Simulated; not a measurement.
# SiH (doublet): correlated methods under varied settings at distance Si1–H2 = 2.877 Å

What do other methods and options give for SiH (doublet) at this geometry, and how long do they take?

Program: an electronic-structure code, Gaussian basis. Level of theory: the settings change from run to run. These are calculated values, not measurements.

22 further runs of the same task are left out: 1 for a known fault of the program, 19 that didn't finish, 2 set aside as unsound or not needed.

**1. The geometry**

The geometry derives from a PBE0/def2-TZVP stationary point (not a proven minimum). One bond is set to the value named and the two fragments are kept rigid.

2 atoms, charge 0, spin multiplicity 2.

Atoms are counted from 1 here; the program's logs count them from 0.

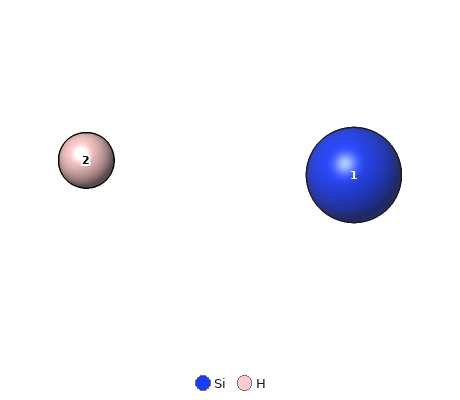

The geometry (silicon blue, hydrogen pink); atoms are numbered from 1 in the order of the file.

**2. CCSDTQ on ROHF/6-31G**

Contents of in.yaml:

```yaml
crystal:
  periodic: [false, false, false]
  atoms:
    - {symbol: Si, position_ang: [0.000000, 0.000000, 0.000000]}
    - {symbol: H, position_ang: [0.000000, 0.000000, 2.877000]}
basis:
  gaussian: {orbitals: 6-31G}
magnetization: {spin_polarized: false, initial_magnetization: 1}
correlation: {method: ccsdtq, electrons: outside_noble_gas}
accuracy: high
```

The run is started by

```bash
> dft run in.yaml --threads 1 --pin off --events-out ev --progress --plain --max-ram 2393MiB
```

The program printed (excerpt; [...] marks lines left out):

```text
Functional definition: HF
  name "HF"
  cite "Fock, Z. Phys. 61, 126 (1930) doi:10.1007/BF01340294"
  parent pbe
[...]
282 factors; integrals over basis functions are off by at most 3.6e-9 eV
[...]
mean field -7871.52071905 eV, -289.2730509167 hartree, gradient 1.1e-8 eV, S^2 0.750000; 6 other end points of the search recorded, 0 dependent functions left out
[...]
determinant -7871.52071905 eV, -289.2730509167 hartree, with singles and doubles -7873.95124114 eV, -289.3623709562 hartree
determinant -7871.36251026 eV, -289.2672368508 hartree, with singles and doubles -7872.47185455 eV, -289.3080045017 hartree
determinant -7871.21800288 eV, -289.2619263025 hartree, with singles and doubles -7872.40224431 eV, -289.3054463725 hartree
determinant -7871.52071905 eV, -289.2730509167 hartree, with singles and doubles -7873.97420118 eV, -289.3632147220 hartree
determinant -7871.13937884 eV, -289.2590369225 hartree, with singles and doubles -7873.97133972 eV, -289.3631095654 hartree
determinant -7871.13937884 eV, -289.2590369225 hartree, with singles and doubles -7873.98209088 eV, -289.3635046631 hartree
unrestricted determinant -7873.08252733 eV, -289.3304463125 hartree, S^2 1.6278
5 core orbitals not correlated: weight in the atoms' cores, before any rotation towards them, 1.000 or more for the frozen orbitals, at most 0.000 for the correlated occupied ones
reference -7871.52071905 eV, -289.2730509167 hartree; 3, 2 occupied and 7, 8 virtual orbitals, 282 factors
second order -1.30843459 eV of doubles, -0.00547570 eV of singles
cycle   1  -1.69277657 eV  change   -5.1e-1 eV  update   1.2e-1
[...]
cycle  35  -2.51618742 eV  change   2.6e-10 eV  update  1.8e-10
WARN: these amplitudes may be one of several solutions (largest doubles amplitude 0.45, level shift 1.35 eV)
Total energy: -7874.03690647 eV, -289.3655190990 hartree
```

Run time: 6 s. Hardware: 1 thread of Arm Neoverse V2, shared host.

From the report: correlation -2.5162 eV; T1 0.080; largest double amplitude 0.45. The report flags that the cluster equations may have other roots.

**3. BCCD(T) on UHF/cc-pVTZ**

Contents of in.yaml:

```yaml
crystal:
  periodic: [false, false, false]
  atoms:
    - {symbol: Si, position_ang: [0.000000, 0.000000, 0.000000]}
    - {symbol: H, position_ang: [0.000000, 0.000000, 2.877000]}
basis:
  gaussian: {orbitals: cc-pVTZ}
magnetization: {spin_polarized: true, initial_magnetization: 1}
correlation: {method: bccd_t, electrons: outside_noble_gas}
output: {forces: true}
```

Launched as before.

The program printed (excerpt; [...] marks lines left out):

```text
Functional definition: HF
  name "HF"
  cite "Fock, Z. Phys. 61, 126 (1930) doi:10.1007/BF01340294"
  parent pbe
[...]
273 factors; integrals over basis functions are off by at most 2.4e-3 eV
[...]
mean field -7873.89039929 eV, -289.3601350593 hartree, gradient 7.5e-6 eV, S^2 1.637934; 21 other end points of the search recorded, 0 dependent functions left out
determinant -7873.89039929 eV, -289.3601350593 hartree, with singles and doubles -7876.13388884 eV, -289.4425817797 hartree
determinant -7873.75438204 eV, -289.3551365177 hartree, with singles and doubles -7875.84032286 eV, -289.4317934288 hartree
determinant -7873.65029657 eV, -289.3513114471 hartree, with singles and doubles -7875.87566573 eV, -289.4330922554 hartree
determinant -7873.49482583 eV, -289.3455980027 hartree, with singles and doubles -7875.53415417 eV, -289.4205419369 hartree
[...]
determinant -7873.65029657 eV, -289.3513114471 hartree, with singles and doubles -7875.96911878 eV, -289.4365265917 hartree
5 core orbitals not correlated: weight in the atoms' cores, before any rotation towards them, 1.000 or more for the frozen orbitals, at most 0.000 for the correlated occupied ones
reference -7873.89039929 eV, -289.3601350593 hartree; 3, 2 occupied and 40, 41 virtual orbitals, 273 factors
second order -1.61438067 eV of doubles, -0.00000000 eV of singles
cycle   1  -2.28932230 eV  change   -3.1e-2 eV  update   3.3e-2
[...]
cycle  22  -2.25748116 eV  change    8.8e-8 eV  update   6.4e-8
perturbative correction -0.13502134 eV, -0.0049619429 hartree
[...]
Total energy: -7876.28290180 eV, -289.4480579047 hartree
Atom 0 at     0.000000     0.000000     0.000000 Å, force     0.000000    -0.000000     1.250427 eV/Å
Atom 1 at     0.000000     0.000000     2.877000 Å, force    -0.000000     0.000000    -1.250427 eV/Å
Dipole moment:     0.000000    -0.000000    -0.308799 e Å
```

Run time: 5.5 s. Hardware: 1 thread of Arm Neoverse V2, shared host.

From the report: ⟨S²⟩ of the determinant 1.638 (pure doublet: 0.75); correlation -2.3925 eV; largest double amplitude 0.24. The determinant is far from a pure spin state, so its energy mixes those of several spin states (harmless only where they are near-degenerate, as at dissociation).

**4. MRCISD+Q(relaxed)(5,7)/def2-mTZVP**

Contents of in.yaml:

```yaml
crystal:
  periodic: [false, false, false]
  atoms:
    - {symbol: Si, position_ang: [0.000000, 0.000000, 0.000000]}
    - {symbol: H, position_ang: [0.000000, 0.000000, 2.877000]}
basis:
  gaussian: {orbitals: def2-mTZVP}
magnetization: {spin_polarized: false, initial_magnetization: 1}
correlation: {method: fic_mrcisd_q_relaxed, electrons: outside_noble_gas, active_space: {window: {electrons: 5, orbitals: 7}}}
accuracy: high
```

The command is unchanged.

The program printed (excerpt; [...] marks lines left out):

```text
Functional definition: HF
  name "HF"
  cite "Fock, Z. Phys. 61, 126 (1930) doi:10.1007/BF01340294"
  parent pbe
[...]
352 factors; integrals over basis functions are off by at most 3.4e-9 eV
[...]
mean field -7872.19224216 eV, -289.2977289357 hartree, gradient 6.4e-8 eV, S^2 0.750000; 8 other end points of the search recorded, 0 dependent functions left out
reference -7872.19224216 eV, -289.2977289357 hartree; 8, 7 occupied and 17, 18 virtual orbitals, 352 factors
state -7874.67718711 eV, -289.3890489784 hartree
contracted CI cycle   1: correlation -0.00000000 eV, -0.0000000000 hartree, residual 5.72e0 eV
contracted CI cycle   2: correlation -0.74913632 eV, -0.0275302519 hartree, residual 1.43e0 eV
contracted CI cycle   3: correlation -0.78970815 eV, -0.0290212392 hartree, residual 4.24e-1 eV
[...]
contracted CI cycle   9: correlation -0.79551808 eV, -0.0292347502 hartree, residual 1.14e-2 eV
contracted CI cycle  10: correlation -0.79552272 eV, -0.0292349208 hartree, residual 6.65e-3 eV
contracted CI cycle  11: correlation -0.79552384 eV, -0.0292349619 hartree, residual 2.91e-3 eV
contracted CI cycle  12: correlation -0.79552403 eV, -0.0292349689 hartree, residual 1.39e-3 eV
contracted CI cycle  13: correlation -0.79552407 eV, -0.0292349705 hartree, residual 5.45e-4 eV
contracted CI cycle  14: correlation -0.79552408 eV, -0.0292349707 hartree, residual 2.04e-4 eV
contracted CI cycle  15: correlation -0.79552408 eV, -0.0292349707 hartree, residual 1.11e-4 eV
contracted CI cycle  16: correlation -0.79552408 eV, -0.0292349707 hartree, residual 4.45e-5 eV
contracted CI cycle  17: correlation -0.79552408 eV, -0.0292349707 hartree, residual 1.85e-5 eV
state -7874.67718711 eV, -289.3890489784 hartree; corrected -7875.49177399 eV, -289.4189844939 hartree
Total energy: -7875.49177399 eV, -289.4189844939 hartree
```

It took 3.2 s on 1 thread of Arm Neoverse V2, shared host.

From the report: 363 determinants; active occupations 1.95, 1.59, 1.00, 0.41, 0.04, 0.01, 0.01.

**5. CCSDT(Q)/cc-pVTZ**

Contents of in.yaml:

```yaml
crystal:
  periodic: [false, false, false]
  atoms:
    - {symbol: Si, position_ang: [0.000000, 0.000000, 0.000000]}
    - {symbol: H, position_ang: [0.000000, 0.000000, 2.877000]}
basis:
  gaussian: {orbitals: cc-pVTZ}
magnetization: {spin_polarized: true, initial_magnetization: 1}
hamiltonian: {xc: {name: PBE0}}
correlation: {method: ccsdt_q, electrons: valence}
```

The command is unchanged.

The program printed (excerpt; [...] marks lines left out):

```text
Functional definition: PBE0
  name "PBE0"
  cite "Adamo & Barone, J. Chem. Phys. 110, 6158 (1999) doi:10.1063/1.478522"
  cite "Perdew, Burke & Ernzerhof, Phys. Rev. Lett. 77, 3865 (1996) doi:10.1103/PhysRevLett.77.3865"
  parent pbe
[...]
483 factors; integrals over basis functions are off by at most 2.0e-7 eV
[...]
mean field -7885.01525417 eV, -289.7689659355 hartree, gradient 2.3e-6 eV, S^2 1.395058; 11 other end points of the search recorded, 0 dependent functions left out
5 core orbitals not correlated: weight in the atoms' cores, before any rotation towards them, 1.000 or more for the frozen orbitals, at most 0.000 for the correlated occupied ones
reference -7873.57838168 eV, -289.3486686236 hartree; 3, 2 occupied and 40, 41 virtual orbitals, 483 factors
second order -1.82399268 eV of doubles, -0.12169133 eV of singles
cycle   1  -2.28514027 eV  change   -3.4e-1 eV  update   6.4e-2
[...]
cycle  28  -2.74719868 eV  change   -5.9e-8 eV  update   2.6e-7
perturbative correction -0.01086914 eV, -0.0003994337 hartree
Total energy: -7876.33644950 eV, -289.4500257465 hartree
```

It took 13 s on 1 thread of Arm Neoverse V2, shared host.

From the report: ⟨S²⟩ of the determinant 1.395 (pure doublet: 0.75); correlation -2.7581 eV; T1 0.070; largest double amplitude 0.38. The determinant is far from a pure spin state, so its energy mixes those of several spin states (harmless only where they are near-degenerate, as at dissociation). The orbitals are Kohn-Sham ones, so correlation energy and T1 don't compare with those on Hartree-Fock orbitals.

**6. CCSDT(Q) on UHF/cc-pVTZ**

Edit in.yaml of step 5 so:

```diff
@@ -8,3 +8,4 @@
 magnetization: {spin_polarized: true, initial_magnetization: 1}
-hamiltonian: {xc: {name: PBE0}}
 correlation: {method: ccsdt_q, electrons: valence}
+scf: {lower_state_search: off}
+output: {forces: true}
```

Same command.

The program printed (excerpt; [...] marks lines left out):

```text
Functional definition: HF
  name "HF"
  cite "Fock, Z. Phys. 61, 126 (1930) doi:10.1007/BF01340294"
  parent pbe
[...]
483 factors; integrals over basis functions are off by at most 2.0e-7 eV
[...]
mean field -7873.89040053 eV, -289.3601351048 hartree, gradient 1.4e-6 eV, S^2 1.637934; 0 other end points of the search recorded, 0 dependent functions left out
5 core orbitals not correlated: weight in the atoms' cores, before any rotation towards them, 1.000 or more for the frozen orbitals, at most 0.000 for the correlated occupied ones
reference -7873.89040053 eV, -289.3601351048 hartree; 3, 2 occupied and 40, 41 virtual orbitals, 483 factors
second order -1.61438884 eV of doubles, -0.00000000 eV of singles
cycle   1  -1.97073287 eV  change   -3.6e-1 eV  update   6.4e-2
[...]
cycle  34  -2.47855839 eV  change    8.1e-8 eV  update   6.0e-8
perturbative correction -0.01262438 eV, -0.0004639373 hartree
[...]
Total energy: -7876.38158330 eV, -289.4516843829 hartree
Atom 0 at     0.000000     0.000000     0.000000 Å, force    -0.000000     0.000000     1.125550 eV/Å
Atom 1 at     0.000000     0.000000     2.877000 Å, force    -0.000000     0.000000    -1.125550 eV/Å
Dipole moment:     0.000000     0.000000    -0.275925 e Å
Checks for a lower state left out: starts, cluster_reference, orbital_swaps, neighbouring_geometries, increment
```

Wall time 58 s (1 thread of Arm Neoverse V2, shared host); peak memory 1 GiB.

From the report: ⟨S²⟩ of the determinant 1.638 (pure doublet: 0.75); correlation -2.4912 eV; T1 0.104; largest double amplitude 0.32. The determinant is far from a pure spin state, so its energy mixes those of several spin states (harmless only where they are near-degenerate, as at dissociation).

**7. The runs in one table**

Where basis and cores are those of an earlier FCI/cc-pVTZ run (-7876.3826 eV), and the state is the same kind, the miss against it is given. † marks a result that the program doubts.

| level | correlated | functions | energy (eV) | from FCI (meV) | time |
| --- | --- | --- | --- | --- | --- |
| CCSDTQ on ROHF/6-31G † | outside noble gas | 15 | -7874.0369 |  | 6 s |
| BCCD(T) on UHF/cc-pVTZ | outside noble gas | 48 | -7876.2829 | 99.7 | 5.5 s |
| MRCISD+Q(relaxed)(5,7)/def2-mTZVP | outside noble gas | 25 | -7875.4918 |  | 3.2 s |
| CCSDT(Q)/cc-pVTZ (on PBE0 orbitals) | valence | 48 | -7876.3364 | 46.2 | 13 s |
| CCSDT(Q) on UHF/cc-pVTZ | valence | 48 | -7876.3816 | 1.0 | 58 s |

**8. Summary of results**

| quantity | value |
| --- | --- |
| runs | 5 |
| quickest | MRCISD+Q(relaxed)(5,7)/def2-mTZVP, 3.2 s |
| slowest | CCSDT(Q) on UHF/cc-pVTZ, 58 s |

In words: Total energies in different bases, with other cores or another treatment of relativity can't be set against each other. CCSDT(Q) on UHF/cc-pVTZ took 18 times as long as MRCISD+Q(relaxed)(5,7)/def2-mTZVP; the jobs differ in more than the method. Among the correlated runs with a miss given, it spans +1 to +100 meV. Cores frozen from Kohn-Sham orbitals shift the total energy.
